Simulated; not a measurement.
**O_i (6-fold void) (+1) in a 72-atom cell of SiO2 (P3_221)**

One charge state (+1) of a self-interstitial in SiO2 (P3_221), run in a cell of 72 host atoms with 1 O put in.

Method: plane-wave PAW DFT, PBEsol; relaxation and single points of a defect supercell at fixed charge in a uniform background.

### Step 1. Set-up

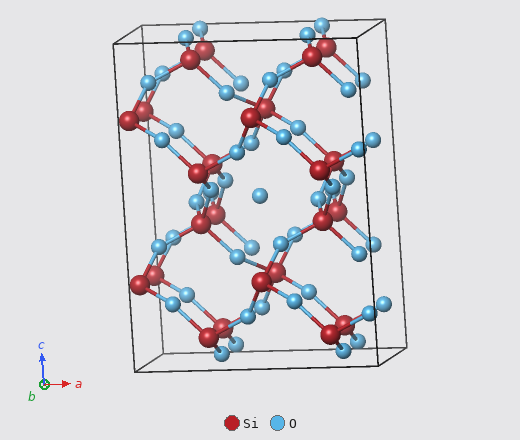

The cell as given, slightly off an axis (silicon red, oxygen blue).

The cell holds 73 atoms: 24 Si and 49 O. Its edges and angles: a = 9.896 Å, b = 9.896 Å, c = 10.882 Å, α = 90.0°, β = 90.0°, γ = 120.0°. It derives from SiO2 (space group P3_221). Nearest the centre at fractional (0.463, 0.173, 0.405): O73 at 0.00 Å, O9 at 2.18 Å, Si3 at 2.18 Å, O17 at 2.19 Å, O40 at 2.19 Å, O23 at 2.19 Å, O7 at 2.37 Å, O43 at 2.63 Å. The cell carries charge +1.

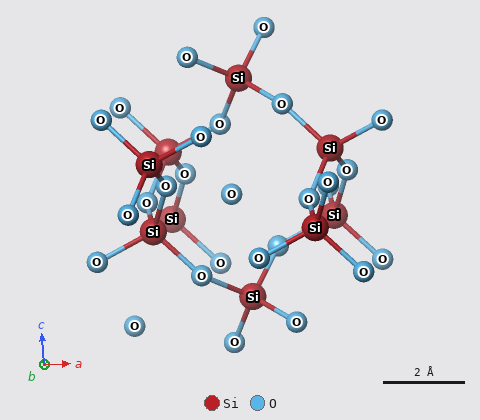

The atoms within 5 Å of the centre. Bonds to atoms that aren't drawn are left out.

Screening for the image-charge correction: ε∞ = (2.49, 2.49, 2.52), ε0 = (4.62, 4.62, 4.85), from a response run on this crystal (DFPT, PBEsol) at that run's own cell.

The cell's shortest repeat is 9.9 Å.

The total moment is held at 1 μB.

### Step 2. Relaxation, PBEsol

Each atom starts 0.05 Å or so off its site in a random direction. Forces are taken at one point at (¼, ¼, ¼). The cell holds 1 electron fewer than the neutral one, with a uniform background that keeps it neutral on the whole. The electron count is odd, so at least one spin is unpaired; this run locks the moment at 1 μB.

qp1_M1.relax/input.yaml reads:

```yaml
crystal:
  lattice:
    - [9.89597334, 0.0, 0.0]
    - [-4.94798667, 8.57016431, 0.0]
    - [0.0, 0.0, 10.88247842]
  atoms:
    - { symbol: Si, position: [0.0, 0.23518716, 0.16666667] }
    - { symbol: Si, position: [0.26481284, 0.26481284, 0.0] }
    - { symbol: Si, position: [0.23518716, 0.0, 0.33333333] }
    - { symbol: O, position: [0.0728039, 0.36653248, 0.27390324] }
    - { symbol: O, position: [0.29372858, 0.4271961, 0.44056991] }
    - { symbol: O, position: [0.13346752, 0.20627142, 0.10723658] }
    - { symbol: O, position: [0.20627142, 0.13346752, 0.39276342] }
    - { symbol: O, position: [0.4271961, 0.29372858, 0.05943009] }
    - { symbol: O, position: [0.36653248, 0.0728039, 0.22609676] }
    - { symbol: Si, position: [0.0, 0.23518716, 0.66666667] }
    - { symbol: Si, position: [0.26481284, 0.26481284, 0.5] }
    - { symbol: Si, position: [0.23518716, 0.0, 0.83333333] }
    - { symbol: O, position: [0.0728039, 0.36653248, 0.77390324] }
    - { symbol: O, position: [0.29372858, 0.4271961, 0.94056991] }
    - { symbol: O, position: [0.13346752, 0.20627142, 0.60723658] }
    - { symbol: O, position: [0.20627142, 0.13346752, 0.89276342] }
    - { symbol: O, position: [0.4271961, 0.29372858, 0.55943009] }
    - { symbol: O, position: [0.36653248, 0.0728039, 0.72609676] }
    - { symbol: Si, position: [0.0, 0.73518716, 0.16666667] }
    - { symbol: Si, position: [0.26481284, 0.76481284, 0.0] }
    - { symbol: Si, position: [0.23518716, 0.5, 0.33333333] }
    - { symbol: O, position: [0.0728039, 0.86653248, 0.27390324] }
    - { symbol: O, position: [0.29372858, 0.9271961, 0.44056991] }
    - { symbol: O, position: [0.13346752, 0.70627142, 0.10723658] }
    - { symbol: O, position: [0.20627142, 0.63346752, 0.39276342] }
    - { symbol: O, position: [0.4271961, 0.79372858, 0.05943009] }
    - { symbol: O, position: [0.36653248, 0.5728039, 0.22609676] }
    - { symbol: Si, position: [0.0, 0.73518716, 0.66666667] }
    - { symbol: Si, position: [0.26481284, 0.76481284, 0.5] }
    - { symbol: Si, position: [0.23518716, 0.5, 0.83333333] }
    - { symbol: O, position: [0.0728039, 0.86653248, 0.77390324] }
    - { symbol: O, position: [0.29372858, 0.9271961, 0.94056991] }
    - { symbol: O, position: [0.13346752, 0.70627142, 0.60723658] }
    - { symbol: O, position: [0.20627142, 0.63346752, 0.89276342] }
    - { symbol: O, position: [0.4271961, 0.79372858, 0.55943009] }
    - { symbol: O, position: [0.36653248, 0.5728039, 0.72609676] }
    - { symbol: Si, position: [0.5, 0.23518716, 0.16666667] }
    - { symbol: Si, position: [0.76481284, 0.26481284, 0.0] }
    - { symbol: Si, position: [0.73518716, 0.0, 0.33333333] }
    - { symbol: O, position: [0.5728039, 0.36653248, 0.27390324] }
    - { symbol: O, position: [0.79372858, 0.4271961, 0.44056991] }
    - { symbol: O, position: [0.63346752, 0.20627142, 0.10723658] }
    - { symbol: O, position: [0.70627142, 0.13346752, 0.39276342] }
    - { symbol: O, position: [0.9271961, 0.29372858, 0.05943009] }
    - { symbol: O, position: [0.86653248, 0.0728039, 0.22609676] }
    - { symbol: Si, position: [0.5, 0.23518716, 0.66666667] }
    - { symbol: Si, position: [0.76481284, 0.26481284, 0.5] }
    - { symbol: Si, position: [0.73518716, 0.0, 0.83333333] }
    - { symbol: O, position: [0.5728039, 0.36653248, 0.77390324] }
    - { symbol: O, position: [0.79372858, 0.4271961, 0.94056991] }
    - { symbol: O, position: [0.63346752, 0.20627142, 0.60723658] }
    - { symbol: O, position: [0.70627142, 0.13346752, 0.89276342] }
    - { symbol: O, position: [0.9271961, 0.29372858, 0.55943009] }
    - { symbol: O, position: [0.86653248, 0.0728039, 0.72609676] }
    - { symbol: Si, position: [0.5, 0.73518716, 0.16666667] }
    - { symbol: Si, position: [0.76481284, 0.76481284, 0.0] }
    - { symbol: Si, position: [0.73518716, 0.5, 0.33333333] }
    - { symbol: O, position: [0.5728039, 0.86653248, 0.27390324] }
    - { symbol: O, position: [0.79372858, 0.9271961, 0.44056991] }
    - { symbol: O, position: [0.63346752, 0.70627142, 0.10723658] }
    - { symbol: O, position: [0.70627142, 0.63346752, 0.39276342] }
    - { symbol: O, position: [0.9271961, 0.79372858, 0.05943009] }
    - { symbol: O, position: [0.86653248, 0.5728039, 0.22609676] }
    - { symbol: Si, position: [0.5, 0.73518716, 0.66666667] }
    - { symbol: Si, position: [0.76481284, 0.76481284, 0.5] }
    - { symbol: Si, position: [0.73518716, 0.5, 0.83333333] }
    - { symbol: O, position: [0.5728039, 0.86653248, 0.77390324] }
    - { symbol: O, position: [0.79372858, 0.9271961, 0.94056991] }
    - { symbol: O, position: [0.63346752, 0.70627142, 0.60723658] }
    - { symbol: O, position: [0.70627142, 0.63346752, 0.89276342] }
    - { symbol: O, position: [0.9271961, 0.79372858, 0.55943009] }
    - { symbol: O, position: [0.86653248, 0.5728039, 0.72609676] }
    - { symbol: O, position: [0.462931, 0.173328, 0.405135] }
  host:
    repeats: [2, 2, 2]
    atoms:
      - { symbol: Si, position: [0.0, 0.47037431, 0.33333333] }
      - { symbol: Si, position: [0.52962569, 0.52962569, 0.0] }
      # ... 7 more atoms of the perfect host
total_charge: 1
basis:
  ecutwfc: 420
  xc_grid: 2
hamiltonian:
  xc: pbesol
kpoints:
  mp_grid: { grid: [1, 1, 1], shift: [0.25, 0.25, 0.25] }
magnetization:
  spin_polarized: true
  initial_magnetization: 1
  spin_locking: { lock_magnetization: hard }
scf:
  occupations: { method: fixed }
  max_iter: 60
output:
  forces: true
  charged_corrections:
    epsilon: [2.49, 2.49, 2.52]
    static_epsilon: [4.62, 4.62, 4.85]
    defect_position: [0.462931, 0.173328, 0.405135]
relax:
  f_tol: 0.02
  max_steps: 80
  random_displacement: { amplitude: 0.05, seed: 2747 }
checkpoint:
  write: "../qp1_M1.relax.run"
  compress: false
  write_wavefunctions: true
  write_every: 100000
```

On the command line:

```sh
> dft run input.yaml --threads 8 --pin off --max-ram 22609MiB --backend cpu --events-out ev --progress --plain --runs-dir out
```

Numbers of over 12 decimals in the logs are rounded to 6 here.

Log:

```text
[... repeated set-up lines and file paths are left out, and long positions are rounded to six places ...]
Engine: dft, aarch64-unknown-linux-gnu
Pseudopotentials: kind: paw
Pseudopotential: Si, paw, valence charge 4, recommended cutoff 420 eV (normal), Si.paw
Pseudopotential: O, paw, valence charge 6, recommended cutoff 420 eV (normal), O.paw
Functional definition: PBEsol
  exchange = pbesol_x
  correlation = pbesol_c
Crystal: 73 atoms, lattice volume = 922.944 Å³
Basis set: ecut = 420 eV, 18049 PW (Γ), exchange–correlation on 144×144×150 points (8 copies of the dense FFT grid, shifted against one another)
Bands: 268, of which v1, the nominal top of the filled ones, is band 195 counted from 1 (194 counted from 0)
Symmetry: 1 space group operations
k-points: 1
Non-local potential: Si, projectors of the file, l = 0: 2, l = 1: 2, l = 2: 2
Non-local potential: O, projectors of the file, l = 0: 2, l = 1: 2, l = 2: 1
PAW form: soft (Blöchl's): semilocal exchange-correlation on the pseudo side does not see the compensation charge
PAW frozen core: Si, regenerated for the run's functional, and the local potential with it (the file was generated under x = pbe(κ = 0.804, μ = 0.219515), c = pbe(β = 0.066725))
PAW frozen core: O, regenerated for the run's functional, and the local potential with it (the file was generated under x = pbe(κ = 0.804, μ = 0.219515), c = pbe(β = 0.066725))
PAW one-centre angular grid: Si, 110 points (default); XC on 64 Gauss nodes
PAW one-centre angular grid: O, 110 points (default); XC on 64 Gauss nodes
Initial density: superposition of atomic densities (chi_scale 0.1, normalization cell, long waves kept (reshape's long-wave potential 0.17 eV rms))
Starting moments: Σ|m| = 1 μB on 73 of 73 sites
Initial wavefunctions: pseudopotential atomic-orbital guess
Functional: x = pbesol(κ = 0.804, μ = 0.123457), c = pbesol(β = 0.046)
SCF iter   1: F=—  HF=-42515.195025 eV  |F-HF|=—  |Δ(HF+E_count)|=         —  Δρ=6.86e-2 (↑6.44e-2 ↓6.86e-2)  dr2=1.49e2  dr2_m=1.10e0  M=1.000 μB ∫|m|=1.049 μB  β_m=0.30  ethr=3.10e-3  ⟨swp⟩=5.0  Hψ=1738  notcnv=0  defer=142
preconditioner: auto → Resta (q_TF=auto, 2.362 Å⁻¹)  ε∞=2.8  [insulator: Δε(μ)=0.108 eV  Ē_g=17.826 eV  n_scr=212 (ndim 8)  ℏωp=24.1 eV  f_vac=0.007  ε∞_Penn≈2.8]
spin=Collinear: Resta preconditioning applied to the charge; magnetization (m = ρ↑ − ρ↓) channel mixes plain (no charge-response kernel on spin).
SCF iter   2: F=—  HF=-42479.896309 eV  |F-HF|=—  |Δ(HF+E_count)|=    3.53e1  Δρ=3.12e-2 (↑3.12e-2 ↓3.03e-2)  dr2=3.02e1  dr2_m=4.07e-1  M=1.000 μB ∫|m|=1.200 μB  β_m=0.39  ethr=3.10e-3  ⟨swp⟩=3.0  Hψ=955  notcnv=0  defer=143
SCF iter   3: F=—  HF=-42473.527463 eV  |F-HF|=—  |Δ(HF+E_count)|=    6.37e0  Δρ=2.16e-2 (↑2.08e-2 ↓2.16e-2)  dr2=9.33e0  dr2_m=3.18e-1  M=1.000 μB ∫|m|=1.114 μB  β_m=0.40  ethr=3.10e-3  ⟨swp⟩=3.0  Hψ=855  notcnv=0  defer=143
SCF iter   4: F=—  HF=-42473.690016 eV  |F-HF|=—  |Δ(HF+E_count)|=   1.63e-1  Δρ=2.35e-2 (↑2.35e-2 ↓2.33e-2)  dr2=2.91e1  dr2_m=3.89e-2  M=1.000 μB ∫|m|=1.067 μB  β_m=0.48  ethr=2.40e-3  ⟨swp⟩=2.0  Hψ=799  notcnv=0  defer=143  recentre
SCF iter   5: F=—  HF=-42474.140270 eV  |F-HF|=—  |Δ(HF+E_count)|=   4.50e-1  Δρ=1.57e-2 (↑1.49e-2 ↓1.57e-2)  dr2=6.83e0  dr2_m=1.06e-1  M=1.000 μB ∫|m|=1.170 μB  β_m=0.42  ethr=2.40e-3  ⟨swp⟩=3.0  Hψ=701  notcnv=0  defer=143
SCF iter   6: F=—  HF=-42473.556971 eV  |F-HF|=—  |Δ(HF+E_count)|=   5.83e-1  Δρ=9.89e-3 (↑9.89e-3 ↓9.71e-3)  dr2=3.52e0  dr2_m=4.60e-2  M=1.000 μB ∫|m|=1.234 μB  β_m=0.55  ethr=1.76e-3  ⟨swp⟩=2.0  Hψ=557  notcnv=0  defer=143
SCF iter   7: F=—  HF=-42473.340391 eV  |F-HF|=—  |Δ(HF+E_count)|=   2.17e-1  Δρ=8.92e-3 (↑8.92e-3 ↓7.07e-3)  dr2=2.43e0  dr2_m=1.10e-1  M=1.000 μB ∫|m|=1.452 μB  β_m=0.47  ethr=9.06e-4  ⟨swp⟩=2.0  Hψ=598  notcnv=0  defer=143
SCF iter   8: F=—  HF=-42473.189633 eV  |F-HF|=—  |Δ(HF+E_count)|=   1.51e-1  Δρ=6.43e-3 (↑6.43e-3 ↓6.35e-3)  dr2=1.38e0  dr2_m=1.61e-1  M=1.000 μB ∫|m|=1.582 μB  β_m=0.74  ethr=6.25e-4  ⟨swp⟩=2.0  Hψ=554  notcnv=0  defer=140
SCF iter   9: F=—  HF=-42473.213407 eV  |F-HF|=—  |Δ(HF+E_count)|=   2.38e-2  Δρ=5.52e-3 (↑4.88e-3 ↓5.52e-3)  dr2=1.06e0  dr2_m=9.76e-2  M=1.000 μB ∫|m|=1.829 μB  β_m=0.59  ethr=3.56e-4  ⟨swp⟩=2.0  Hψ=697  notcnv=0  defer=143
SCF iter  10: F=—  HF=-42473.167044 eV  |F-HF|=—  |Δ(HF+E_count)|=   4.64e-2  Δρ=3.90e-3 (↑3.76e-3 ↓3.90e-3)  dr2=6.89e-1  dr2_m=2.34e-3  M=1.000 μB ∫|m|=1.853 μB  β_m=0.64  ethr=2.72e-4  ⟨swp⟩=2.0  Hψ=821  notcnv=0  defer=143
SCF iter  11: F=—  HF=-42473.093808 eV  |F-HF|=—  |Δ(HF+E_count)|=   7.32e-2  Δρ=2.81e-3 (↑2.81e-3 ↓2.75e-3)  dr2=3.54e-1  dr2_m=9.05e-3  M=1.000 μB ∫|m|=1.918 μB  β_m=0.70  ethr=1.77e-4  ⟨swp⟩=2.0  Hψ=479  notcnv=0  defer=143
SCF iter  12: F=—  HF=-42473.475337 eV  |F-HF|=—  |Δ(HF+E_count)|=   3.82e-1  Δρ=2.00e-2 (↑2.00e-2 ↓1.69e-3)  dr2=5.83e0  dr2_m=8.66e-1  M=1.000 μB ∫|m|=2.976 μB  β_m=0.51  ethr=9.09e-5  ⟨swp⟩=3.0  Hψ=703  notcnv=0  defer=143  recentre
SCF iter  13: F=—  HF=-42473.152180 eV  |F-HF|=—  |Δ(HF+E_count)|=   3.23e-1  Δρ=1.54e-2 (↑1.54e-2 ↓9.90e-4)  dr2=3.00e0  dr2_m=5.63e-1  M=1.000 μB ∫|m|=2.944 μB  β_m=0.37  ethr=9.09e-5  ⟨swp⟩=2.5  Hψ=705  notcnv=0  defer=143
[...]
relax step  10: F+E_penalty+E_count = -42477.41638969 eV  Δ(F+E_penalty+E_count) = +2.857e-2 eV  max|allowed force component| = 4.203e-1 eV/Å  Δτ_max = 0.2000 Å  (7 SCF iters, dr2 threshold 3.23e-5 eV, rejected (line search))
relax step  11: F+E_penalty+E_count = -42477.48297688 eV  Δ(F+E_penalty+E_count) = -3.802e-2 eV  max|allowed force component| = 1.048e-1 eV/Å  Δτ_max = 0.0922 Å  (10 SCF iters, accepted)
relax step  12: F+E_penalty+E_count = -42477.48570770 eV  Δ(F+E_penalty+E_count) = -2.731e-3 eV  max|allowed force component| = 1.221e-1 eV/Å  Δτ_max = 0.0397 Å  (9 SCF iters, dr2 threshold 6.87e-7 eV, accepted)
relax step  13: F+E_penalty+E_count = -42477.48838736 eV  Δ(F+E_penalty+E_count) = -2.680e-3 eV  max|allowed force component| = 4.653e-2 eV/Å  Δτ_max = 0.0462 Å  (8 SCF iters, dr2 threshold 9.31e-7 eV, accepted)
relax step  14: F+E_penalty+E_count = -42477.48919262 eV  Δ(F+E_penalty+E_count) = -8.053e-4 eV  max|allowed force component| = 4.290e-2 eV/Å  Δτ_max = 0.0354 Å  (9 SCF iters, accepted)
[...]
relax step  15: F+E_penalty+E_count = -42477.48946071 eV  Δ(F+E_penalty+E_count) = -2.681e-4 eV  max|allowed force component| = 8.330e-3 eV/Å  Δτ_max = 0.0070 Å  (7 SCF iters, accepted)
NSCF: frozen V_eff on 1 k-points
the band table was solved once a step of the walk had ended and its energy, with any forces and stress, was formed, with the checks that follow a solve (2855 applications of the Hamiltonian). They found nothing against the state; [...]
SCF converged after 7 iterations
Stability checked in part: among states of this total moment the steps that led to this state did not find it unstable. No probe was made; neither looks for a lower state of another moment (fixed_total_moment; see scf.lower_state_search)
Magnetization: 1.0000 μB (195.0000 up, 194.0000 down)
Absolute magnetization: 1.0754 μB (∫|ρ↑−ρ↓|, with the PAW one-centre terms)
Spin contamination: 0.0021 ħ² per cell (⟨S²⟩ above its minimum at these occupations)
Per-site moments (μB) at R_I (Å): [(3.4225035497203044e-6, 0.667494), (4.444567484565354e-5, 0.667090), (-0.000309563, 0.664026), [... 70 left out ...]
Free energy (F): -42477.489461 eV
Harris-Foulkes:  -42477.489461 eV  (|F-HF|=1.97e-8)
Internal energy: -42477.489461 eV  (E = F + TS)
E sigma→0 (E₀):  -42477.489461 eV
Fermi energy:    2.429468 (↑ 2.422648, ↓ 2.429468) eV
--- Per-component energies (eV) ---
  E_band       = -1734.684445
  E_kinetic    = 9771.245480
  E_local      = -24031.404573  (includes V_loc(G=0)·N_el)
  E_nonlocal   = 2949.143976
  E_hartree    = 8583.920524
  E_xc         = -4896.931211
  E_vxc        = -5724.517247  (∫ρ·V_xc dr)
  E_paw        = -19489.302726  (= ΣΔE_a)
  E_vpaw       = -1867.119799  (= ΣTr[D̂ρ^β])
  E_aug_tail   = 0.126381  (compensation charges beyond the density's cutoff)
  E_ewald      = -15366.773875
  E_core_change = 2.486563  (= ΣΔE_core)
  E_smearing   = -0.000000  (= −TS)
  E_closure    = -0.000000  (closes the sum)
  E_deformation_potential = 11.802315  (in the stress; not in F)
  Σ components = -42477.489461   (vs F -42477.489461, Δ=0.00e0)
--- Forces (eV/Å), atoms counted from 1 ---
  atom   1  Si    -0.00254265     0.00041231     0.00126823
  atom   2  Si     0.00101133     0.00073971    -0.00016462
  atom   3  Si     0.00005562    -0.00185438     0.00090369
  [... 3 atoms left out ...]
  atom   7  O      0.00041238    -0.00151607    -0.00162470
  [... 1 atom left out ...]
  atom   9  O      0.00222899     0.00304357    -0.00499184
  [... 7 atoms left out ...]
  atom  17  O      0.00064246    -0.00071853     0.00141577
  [... 5 atoms left out ...]
  atom  23  O      0.00447119     0.00070731     0.00264797
  [... 13 atoms left out ...]
  atom  37  Si     0.00327846    -0.00371697     0.00042989
  [... 2 atoms left out ...]
  atom  40  O     -0.00023690    -0.00304708     0.00030647
  [... 2 atoms left out ...]
  atom  43  O     -0.00178810     0.00234928     0.00200905
  [... 7 atoms left out ...]
  atom  51  O      0.00445647    -0.00234342     0.00373873
  [... 21 atoms left out ...]
  atom  73  O     -0.00833058    -0.00509497     0.00232586
  max |Σ_I F_I| component: 3.78e-5 eV/Å
--- Charged-cell corrections in eV (Makov–Payne, q = +1.000 e, ε = [4.620, 4.620, 4.850]) ---
  F (periodic)     = -42477.489461  (uncorrected; the corrections below are reported, never added to it)
  E_corr1          = +0.447357  (monopole, q²α_M/2ε̄L, of the cell on which ε is isotropic)
  F Makov-Payne    = -42477.042104  (F + E_corr1; no measured alignment; for a localised charge, not one spread in a band: unchecked)
  no potential alignment in this run, which stands beside a crystal: run the host's input off dft write-host-input, and read the two finished runs by dft place-levels (neither reads a slab, a wire or a sheet, whose cell leaves a vacuum)
--- Band table (eV) ---
  k-point 0 ↑: bands = ["-21.2809", "-16.7758", "-16.6599", "-16.5423", [... 260 left out ...] "14.0247", "14.1098", "14.1543", "14.1815"]
  k-point 0 ↓: bands = ["-20.8220", "-16.7700", "-16.6504", "-16.5375", [... 260 left out ...] "14.0302", "14.1185", "14.1603", "14.1881"]
--- Relaxed structure (15 steps of the walk, 14 accepted, 0 SCFs on fresh bases) ---
  F+E_penalty+E_count = -42477.48946071 eV   max|allowed force component| = 8.330e-3 eV/Å
  atoms:
    - { symbol: Si, position: [-0.004005, 0.234857, 0.164417] }
    - { symbol: Si, position: [0.262775, 0.268111, -0.001963] }
    - { symbol: Si, position: [0.226778, -0.004678, 0.332626] }
    [... 3 atoms left out ...]
    - { symbol: O, position: [0.173670, 0.110685, 0.398604] }
    [... 1 atom left out ...]
    - { symbol: O, position: [0.359018, 0.081351, 0.228009] }
    [... 7 atoms left out ...]
    - { symbol: O, position: [0.419962, 0.264510, 0.548034] }
    [... 5 atoms left out ...]
    - { symbol: O, position: [0.288349, 0.922913, 0.438061] }
    [... 13 atoms left out ...]
    - { symbol: Si, position: [0.496566, 0.236786, 0.163527] }
    [... 2 atoms left out ...]
    - { symbol: O, position: [0.579807, 0.373657, 0.267092] }
    [... 2 atoms left out ...]
    - { symbol: O, position: [0.703847, 0.129686, 0.396078] }
    [... 7 atoms left out ...]
    - { symbol: O, position: [0.649225, 0.212395, 0.616403] }
    [... 21 atoms left out ...]
    - { symbol: O, position: [0.472792, 0.227733, 0.443790] }
```

Elapsed: 6.6 min, on 8 threads of Arm Neoverse V2, shared host; peak memory 2.8 GiB.

(Part 1 of 2 ends here.)

[Logs are printed without paths, hosts, clocks, repeated set-up lines and the standing remarks that a program may print on its own settings, such as how far it seeks lower states.]

[Hosts, paths, dates, database ids (printed as entryN), source tags and the programs' standing remarks are cut or masked in the printed files.]

[A defect's name tells the site on which it was built; relaxed atoms can leave that site.]

[For some hosts the program warned that the k-mesh of the response run may be too coarse for force constants and the static dielectric constant; such warnings are not shown here.]
